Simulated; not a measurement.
**ZnS (F-43m):V_Zn, thermodynamic levels from a 54-atom cell**

Aim: at which Fermi levels does V_Zn in ZnS (F-43m) change its charge? The model is a cell of 54 host atoms with 1 Zn taken out.

Main program and level: unnamed code; place-levels on r2SCAN runs: charge-transition levels and formation energies with image-charge correction and potential alignment at the atomic sites; PAW set soft_1.

## 1. The structure

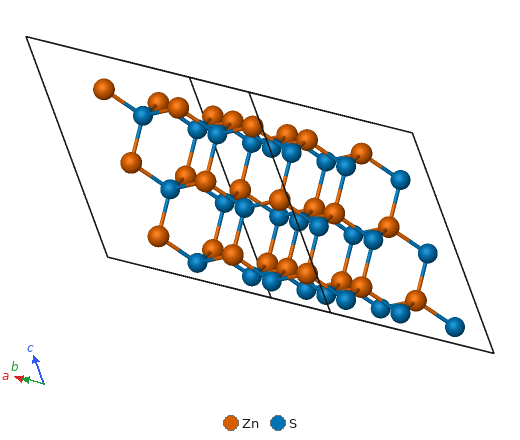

Start, viewed from a free direction; zinc orange, sulfur blue.

The cell holds 53 atoms: 26 Zn and 27 S. Its edges and angles: a = 11.778 Å, b = 11.778 Å, c = 11.778 Å, α = 60.0°, β = 60.0°, γ = 60.0°. It derives from ZnS (space group F-43m). Nearest the centre at fractional (0.667, 0.333, 0.667): S22 at 2.40 Å, S28 at 2.40 Å, S24 at 2.40 Å, S40 at 2.40 Å, Zn37 at 3.93 Å, Zn35 at 3.93 Å, Zn41 at 3.93 Å, Zn29 at 3.93 Å.

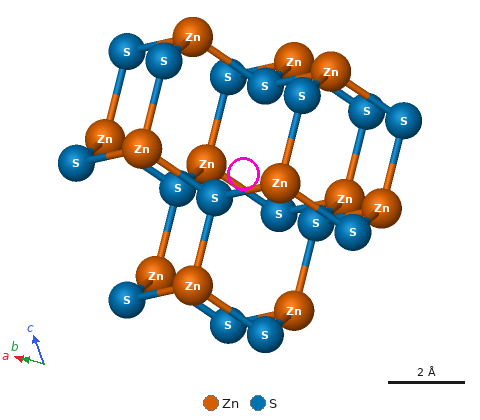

The atoms within 5 Å of the centre. A ring marks the centre wherever it is empty.

As a file:

```xyz
53
Lattice="0.0000 8.3280 8.3280 8.3280 0.0000 8.3280 8.3280 8.3280 0.0000" Properties=species:S:1:pos:R:3 pbc="T T T"
Zn    0.0000    0.0000    0.0000
S     4.1640    4.1640    4.1640
Zn    2.7760    2.7760    0.0000
S     6.9400    6.9400    4.1640
Zn    5.5520    5.5520    0.0000
S     9.7161    9.7161    4.1640
Zn    2.7760    0.0000    2.7760
S     6.9400    4.1640    6.9400
Zn    5.5520    2.7760    2.7760
S     9.7161    6.9400    6.9400
Zn    8.3280    5.5520    2.7760
S    12.4921    9.7161    6.9400
Zn    5.5520    0.0000    5.5520
S     9.7161    4.1640    9.7161
Zn    8.3280    2.7760    5.5520
S    12.4921    6.9400    9.7161
Zn   11.1041    5.5520    5.5520
S    15.2681    9.7161    9.7161
Zn    0.0000    2.7760    2.7760
S     4.1640    6.9400    6.9400
Zn    2.7760    5.5520    2.7760
S     6.9400    9.7161    6.9400
Zn    5.5520    8.3280    2.7760
S     9.7161   12.4921    6.9400
Zn    2.7760    2.7760    5.5520
S     6.9400    6.9400    9.7161
Zn    5.5520    5.5520    5.5520
S     9.7161    9.7161    9.7161
Zn    8.3280    8.3280    5.5520
S    12.4921   12.4921    9.7161
Zn    5.5520    2.7760    8.3280
S     9.7161    6.9400   12.4921
Zn    8.3280    5.5520    8.3280
S    12.4921    9.7161   12.4921
Zn   11.1041    8.3280    8.3280
S    15.2681   12.4921   12.4921
Zn    0.0000    5.5520    5.5520
S     4.1640    9.7161    9.7161
Zn    2.7760    8.3280    5.5520
S     6.9400   12.4921    9.7161
Zn    5.5520   11.1041    5.5520
S     9.7161   15.2681    9.7161
Zn    2.7760    5.5520    8.3280
S     6.9400    9.7161   12.4921
Zn    5.5520    8.3280    8.3280
S     9.7161   12.4921   12.4921
S    12.4921   15.2681   12.4921
Zn    5.5520    5.5520   11.1041
S     9.7161    9.7161   15.2681
Zn    8.3280    8.3280   11.1041
S    12.4921   12.4921   15.2681
Zn   11.1041   11.1041   11.1041
S    15.2681   15.2681   15.2681
```

The host's dielectric constants go in as inputs: 6.09 for the electrons alone, 9.21 with the ions, computed on the host (DFPT, PBEsol, on the r2SCAN cell), and a cell off the functional's own equilibrium shifts the ionic part.

The relaxed host is scaled by +3.0 % along all axes; the dielectric constants are those of the unstrained host.

The cell's shortest repeat is 11.8 Å.

## 2. The runs of each charge state

Levels follow from differences of total energies between charge states, each relaxed by itself.

Random displacements of about 0.05 Å break the site symmetry at the start, so that the relaxation can reach a distorted minimum if there is one. Forces are taken at one point at (¼, ¼, ¼). The cell holds 2 electrons more than the neutral one, with a uniform background that keeps it neutral on the whole.

The sampling was tested on the host first: at the k-points planned (1x1x1 shifted 0.25 0.25 0.25) its energy lies 0.043 eV an atom from the dense-mesh value, so the final energies take a denser sampling.

One state's input; the others differ in charge, spin, start and seed, and in occupations where the table says so.

Input file qm2.relax/input.yaml:

```yaml
crystal:
  lattice:
    - [0.0, 2.77601606, 2.77601606]
    - [2.77601606, 0.0, 2.77601606]
    - [2.77601606, 2.77601606, 0.0]
  atoms:
    - { symbol: Zn, position: [0.0, 0.0, 0.0] }
    - { symbol: S, position: [0.75, 0.75, 0.75] }
  supercell: [3, 3, 3]
  defects: [{ vacancy: 46 }]
total_charge: -2
basis:
  ecutwfc: 500
  xc_grid: 2
hamiltonian:
  xc: r2scan
  pseudopotentials: { kind: paw, paw: { folder: soft_1 } }
kpoints:
  mp_grid: { grid: [1, 1, 1], shift: [0.25, 0.25, 0.25] }
scf:
  occupations: { method: fixed }
  max_iter: 100
output:
  forces: true
  charged_corrections: { epsilon: 6.09, static_epsilon: 9.21 }
relax:
  f_tol: 0.02
  max_steps: 80
  random_displacement: { amplitude: 0.05, seed: 7402 }
checkpoint:
  write: "../qm2.relax.run"
  compress: false
  write_wavefunctions: true
  write_every: 100000
```

On the command line:

```bash
dft run input.yaml --threads 4 --pin off --max-ram 15073MiB --backend cpu --events-out ev --progress --plain --runs-dir out
```

Defect states can disperse in a cell of this size, so the energy is taken again at a 2×2×2 shifted mesh, on the relaxed structure.

The run of this state that the levels use, under r2SCAN:

Input file qm2.point/input.yaml:

```yaml
crystal:
  checkpoint: "../qm2.relax.run"
  host: checkpoint
total_charge: -2
basis:
  ecutwfc: 500
  xc_grid: 2
hamiltonian:
  xc: r2scan
  pseudopotentials: { kind: paw, paw: { folder: soft_1 } }
kpoints:
  mp_grid: { grid: [2, 2, 2], shift: [0.5, 0.5, 0.5] }
scf:
  occupations: { method: fermi_dirac, width: 0.01 }
  max_iter: 100
output:
  forces: true
  eigenvalues: true
  charged_corrections:
    epsilon: 6.09
    static_epsilon: 9.21
    defect_position: [0.666667, 0.333333, 0.666667]
  eigenstates: { localisation: true }
  populations: true
checkpoint:
  read: "../qm2.relax.run"
  write: "../qm2.point.run"
  compress: false
  write_wavefunctions: false
  write_every: 100000
```

Relaxations under r2SCAN at one point at (¼, ¼, ¼); times on 4 threads of Arm Neoverse V2, shared host:

```tsv
charge	moment (μB)	occupations	outcome	steps	largest displacement against the far atoms (Å)	time
−2	0	fixed	converged	4	0.09	2 min
−1	1	fixed	not converged	1	-	8.3 min
−1	1	fermi-dirac	converged	5	0.16	9.7 min
0	0	fixed	not converged	-	-	2.8 min
0	0	fermi-dirac	converged	7	0.19	6.3 min
+1	1	fixed	converged	7	0.38	12 min
0	2	fixed	converged	6	0.26	14 min
```

Single points under r2SCAN at a 2×2×2 shifted mesh; times on 4 threads of Arm Neoverse V2, shared host:

```tsv
charge	moment (μB)	occupations	outcome	time
−2	0	fermi-dirac	converged	3 min
−1	1	fermi-dirac	converged	9.5 min
0	0	fermi-dirac	converged	4.9 min
+1	1	fermi-dirac	converged	8.9 min
0	2	fermi-dirac	converged	8.5 min
```

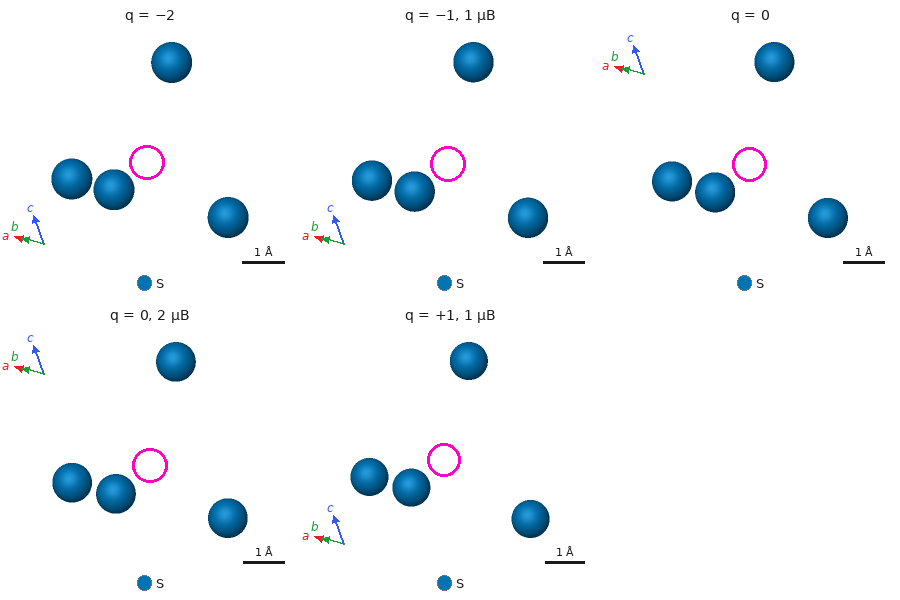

The structures near the centre after relaxation with r2SCAN, by charge. A ring marks the centre wherever it is empty. Bonds to atoms that aren't drawn are left out.

Distances (Å) from the ideal centre to the nearest atoms after relaxation with r2SCAN:

```tsv
charge	moment (μB)	1.	2.	3.	4.	5.	6.
−2	0	S 2.44	S 2.47	S 2.48	S 2.48	Zn 3.87	Zn 3.87
−1	1	S 2.43	S 2.55	S 2.56	S 2.57	Zn 3.87	Zn 3.87
0	0	S 2.41	S 2.59	S 2.60	S 2.60	Zn 3.86	Zn 3.86
0	2	S 2.41	S 2.65	S 2.66	S 2.66	Zn 3.86	Zn 3.86
+1	1	S 2.65	S 2.66	S 2.67	S 2.79	Zn 3.93	Zn 3.93
```

## 3. Placing the levels, r2SCAN

A charged cell interacts with its images and the background, and its potential has another zero than the host's. place-levels removes the first by a point-charge model, screened by the static dielectric constant since the ions have relaxed around the charge, and the second by comparing potentials at atoms far from the defect.

The host is a run of the defect-free crystal in the same cutoffs, grids and k-points, so that basis and sampling errors cancel in part in the differences. The host is run in a cell of 2 atoms on a matching mesh. Its band edges are searched through the zone by a band path, so the gap is smaller than, or equal to, that on the mesh. Chemical potentials are energies per atom of Zn (hcp), run with the same functional and cutoff.

Input file levels.point.yaml:

```yaml
host:
  run: host.point.run
states: [qm2.point.run, qm1_M1.point.run, q0.point.run, qp1_M1.point.run, q0_M2.point.run]
geometry_from:
  qm2.point.run: qm2.relax.run
  qm1_M1.point.run: qm1_M1.relax_smeared.run
  q0.point.run: q0.relax_smeared.run
  qp1_M1.point.run: qp1_M1.relax.run
  q0_M2.point.run: q0_M2.relax.run
  host.point.run: host.relax.run
chemical_potentials:
  Zn:
    energy: -3325.676395
    dataset: "<sha256 of the dataset>"
epsilon: 6.09
static_epsilon: 9.21
vertical:
  - { from: qm2.point.run, to: qm2.point_neutral.run }
  - { from: qm1_M1.point.run, to: qm1_M1.point_neutral.run }
  - { from: qp1_M1.point.run, to: qp1_M1.point_neutral.run }
```

On the command line:

```bash
dft place-levels levels.point.yaml -- --threads 4 --pin off --max-ram 15073MiB
```

Numbers of over 12 decimals in the logs are rounded to 6 here.

Log:

```text
[... repeated set-up lines and file paths are left out, and long positions are rounded to six places ...]
(+1/0) 0.187 eV beneath the valence edge, in the valence band
(0/-1) 0.369 eV above the valence edge, 1.928 eV under the conduction edge
(-1/-2) 0.795 eV above the valence edge, 1.501 eV under the conduction edge
formation energy of charge +1: +4.830 eV with the Fermi level at the valence edge
formation energy of charge 0: +4.643 eV with the Fermi level at the valence edge
formation energy of charge -1: +5.012 eV with the Fermi level at the valence edge
formation energy of charge -2: +5.807 eV with the Fermi level at the valence edge
vertical -2 to 0: no energy, since no alignment is typed
  the change from vertical[0].from (qm2.point.run) to vertical[0].to (qm2.point_neutral.run): by its potential at epsilon 6.09 it stands at 0.585 0.252 0.586, with an rms radius of about 3.8 Å (2.2 2.2 2.2 Å across the planes of the cell's vectors); [...]
vertical -1 to 0: no energy, since no alignment is typed
  the change from vertical[1].from (qm1_M1.point.run) to vertical[1].to (qm1_M1.point_neutral.run): by its potential at epsilon 6.09 it stands at 0.556 0.223 0.558, with an rms radius of about 4.0 Å (2.3 2.3 2.3 Å across the planes of the cell's vectors); [...]
vertical +1 to 0: no energy, since no alignment is typed
  the change from vertical[2].from (qp1_M1.point.run) to vertical[2].to (qp1_M1.point_neutral.run): by its potential at epsilon 6.09 it stands at 0.591 0.257 0.590, with an rms radius of about 1.3 Å (0.7 0.7 0.7 Å across the planes of the cell's vectors); [...]
  edges by r2scan, gap 2.297 eV; the host is sampled to repeats of 23.56 Å
  the defect's cells are sampled to repeats of 23.56 Å, like sampling
  charge +1: -110975.2920 eV with its correction of -0.135 eV, at epsilon 9.21, aligned at sites: -0.3505 eV, mean over 19 atomic sites at or beyond 5.89 Å from the host's site at [0.6666, 0.3333, 0.6666] by the defect at [0.6667, 0.3333, 0.6667], with [...]
  charge 0: +0.000 eV for its dipole among its images, +0.000 omitted
  charge -1: -110966.1400 eV with its correction of +0.452 eV, at epsilon 9.21, aligned at sites: -0.2370 eV, mean over 19 atomic sites at or beyond 5.89 Å from the host's site at [0.6666, 0.3333, 0.6666] by the defect at [0.6667, 0.3333, 0.6667], with [...]
  states[1] (qm1_M1.point.run): levels filled in part (TS 0.006 eV): its energy is of no whole electron's
  charge -2: -110960.8594 eV with its correction of +1.210 eV, at epsilon 9.21, aligned at sites: -0.1747 eV, mean over 19 atomic sites at or beyond 5.89 Å from the host's site at [0.6666, 0.3333, 0.6666] by the defect at [0.6667, 0.3333, 0.6667], with [...]
  charge 0: states[2] (q0.point.run) stands 0.152 eV higher, with a moment of 0.00 μB against 2.00
  states[2] (q0.point.run): levels filled in part (TS 0.018 eV): its energy is of no whole electron's
  of states[3] (qp1_M1.point.run): its alignment with the host at atomic sites is doubtful: the mean over the far sites moves by -0.1779 eV from their farther parts to their nearer, more than 0.05 eV. [...]
  of states[4] (q0_M2.point.run): its alignment with the host at atomic sites is doubtful: the mean over the far sites moves by -0.1109 eV from their farther parts to their nearer, more than 0.05 eV. [...]
  of states[1] (qm1_M1.point.run): it parts from the run at its places by a charge that spreads by about 2.3 Å along one vector (1.7 Å or more is wide), by its potential at epsilon 6.09, taken for that of held ions (one typed too small widens it), where the [...]
  of states[0] (qm2.point.run): it parts from the run at its places by a charge that spreads by about 2.2 Å along one vector (1.7 Å or more is wide), by its potential at epsilon 6.09, taken for that of held ions (one typed too small widens it), where the cell [...]
  of states[2] (q0.point.run): its alignment with the host at atomic sites is doubtful: the mean over the far sites moves by -0.1059 eV from their farther parts to their nearer, more than 0.05 eV. [...]
  of vertical[0].from (qm2.point.run): it parts from the run at its places by a charge that spreads by about 2.2 Å along one vector (1.7 Å or more is wide), by its potential at epsilon 6.09, taken for that of held ions (one typed too small widens it), where [...]
  vertical[0].to (qm2.point_neutral.run): levels filled in part (TS 0.018 eV): its energy is of no whole electron's
  vertical[1].from (qm1_M1.point.run): levels filled in part (TS 0.006 eV): its energy is of no whole electron's
  of vertical[1].from (qm1_M1.point.run): stability_check_not_made; [...]
  vertical[1].to (qm1_M1.point_neutral.run): levels filled in part (TS 0.018 eV): its energy is of no whole electron's
  of vertical[2].from (qp1_M1.point.run): its moments are held at its close (magnetization.spin_locking), by a field of 0.019 eV a Bohr magneton, and its energy and levels are of the state that this holds: a run that lets them go can end lower; [...]
  vertical[2].to (qp1_M1.point_neutral.run): levels filled in part (TS 0.019 eV): its energy is of no whole electron's
```

Wall time 0.45 s (4 threads of Arm Neoverse V2, shared host).

Levels between the charges placed, in eV above the valence top:

```tsv
	gap (eV)	(+1/0)	(0/−1)	(−1/−2)
r2SCAN	2.30	-0.19	0.37	0.80
```

Corrections by state:

```tsv
charge	moment (μB)	image terms and alignment (eV)	band filling (eV)	ε used	over the lowest of its charge, as the program ranks them, band filling apart (eV)
+1	1.0	-0.135	-	9.21	0.000
0	2.0	0.000	-	-	0.000
−1	1.0	0.452	-	9.21	0.000
−2	0.0	1.210	-	9.21	0.000
0	0.0	0.000	-	-	0.152
```

The charged structures listed were also run neutral, and place-levels reads from each pair, by the potential or the spins, how wide the charge is by which they differ; that can be the carrier of either run.

```tsv
charge	rms radius (Å)	spread where it is widest against the cell (Å)	wide from (Å)	reading
+1	1.3	0.75	1.67	narrow
−1	4.0	2.32	1.67	wide
−2	3.8	2.22	1.67	wide
```

The neutral runs of these pairs need not share the spin of the lowest neutral state, and very wide values only mean spread over the cell.

From the program's caveats on the states, each cut to its opening words:

- charge +1 (1 μB): its alignment with the host at atomic sites is doubtful: the mean over the far sites moves by -0.1779 eV from their farther parts to their nearer, more than [...]
- charge +1 (1 μB): its moments are held at its close (magnetization.spin_locking), by a field of 0.019 eV a Bohr magneton, and its energy and levels are of the state that this [...]
- charge +1 (1 μB), 0 (2 μB), −1 (1 μB): flagged: stability check not made
- charge 0 (2 μB): its alignment with the host at atomic sites is doubtful: the mean over the far sites moves by -0.1109 eV from their farther parts to their nearer, more than [...]
- charge −1 (1 μB): it parts from the run at its places by a charge that spreads by about 2.3 Å along one vector (1.7 Å or more is wide), by its potential at epsilon 6.09, taken [...]
- charge −2: it parts from the run at its places by a charge that spreads by about 2.2 Å along one vector (1.7 Å or more is wide), by its potential at epsilon 6.09, taken [...]
- charge −2: its alignment with the host at atomic sites is doubtful: the mean over the far sites moves by +0.0844 eV from their farther parts to their nearer, more than [...]
- charge 0: its alignment with the host at atomic sites is doubtful: the mean over the far sites moves by -0.1059 eV from their farther parts to their nearer, more than [...]

The host's formation energy from the elements is -0.950 eV per atom at this strain; it sets how far the chemical potentials can move.

Limit set by the element alone; other compounds of these elements are not counted. Chemical potentials from the elements' reference states: S 0.00 eV, Zn -1.90 eV. Formation energies (S-rich), with the Fermi level at the valence top and at the conduction bottom (gap 2.30 eV):

```tsv
charge	at valence top (eV)	at conduction bottom (eV)	correction included (eV)
+1	2.93	5.23	-0.14
0	2.74	2.74	0.00
−1	3.11	0.81	0.45
−2	3.91	-0.69	1.21
```

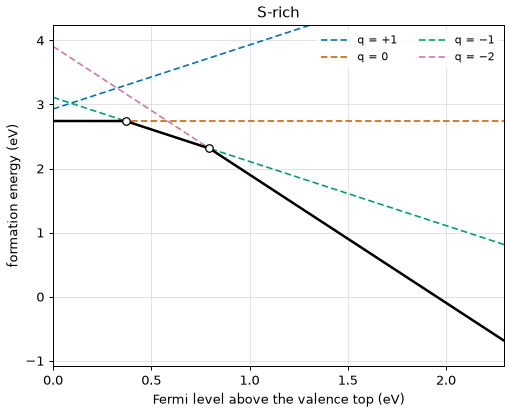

Formation energy against Fermi level; the thick line follows the lowest charge state and circles mark the transition levels.

Limit set by the element alone; other compounds of these elements are not counted. Chemical potentials from the elements' reference states: Zn 0.00 eV, S -1.90 eV. Formation energy by charge state (Zn-rich; gap 2.30 eV):

```tsv
charge	at valence top (eV)	at conduction bottom (eV)	correction included (eV)
+1	4.83	7.13	-0.14
0	4.64	4.64	0.00
−1	5.01	2.72	0.45
−2	5.81	1.21	1.21
```

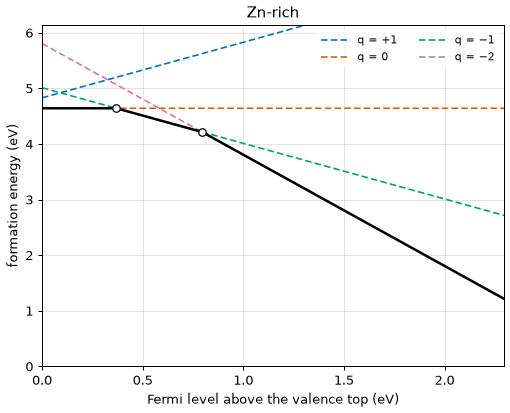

Formation energy against Fermi level; the thick line follows the lowest charge state and circles mark the transition levels.

## 4. What came out

| Item | Value |
| --- | --- |
| gap of the host | 2.30 eV (r2SCAN) |
| level (plus 1/0) | 0.19 eV below the valence top |
| level (0/minus 1) | 0.37 eV above the valence top |
| level (minus 1/minus 2) | 0.80 eV above the valence top |
| lowest of the charges placed, just above the valence top (0.02 eV) | 0 |
| lowest of the charges placed, just below the conduction bottom (0.02 eV) | −2 |
| lowest formation energy at mid-gap of the charges run, S-rich | 1.61 eV |
| lowest formation energy at mid-gap of the charges run, Zn-rich | 3.51 eV |

Of the charges placed (−2, −1, 0 and +1), the lowest changes at 0.37 eV (0/−1) and 0.80 eV (−1/−2) above the valence top, in a gap of 2.30 eV. (0/−1) lies nearer to a band edge than the share of the finite-size correction in it (0.45 eV), and that correction holds for a localised charge alone. Charges below −2 were not placed, so these runs say nothing of levels that involve them. States placed: +1 at 1 μB; 0 at 2 μB and 0 μB; −1 at 1 μB; −2 at 0 μB. Other spin states or structures, where not listed, weren't placed. The program doubts the alignment of potentials for at least one state, a sign that the cell is small. Limits: r2SCAN makes the gap too small and tends to spread out bound carriers; force components of up to 0.25 eV/Å remain in a run at the final settings.

[Logs are printed without paths, hosts, clocks, repeated set-up lines and the standing remarks that a program may print on its own settings, such as how far it seeks lower states.]

[Hosts, paths, dates, database ids (printed as entryN), source tags and the programs' standing remarks are cut or masked in the printed files.]

[Where a table of states has a column of steps, it counts the stored structures, which are thinned; the runs took as many ionic steps or more.]

[A defect's name tells the site on which it was built; relaxed atoms can leave that site.]

[For some hosts the program warned that the k-mesh of the response run may be too coarse for force constants and the static dielectric constant; such warnings are not shown here.]
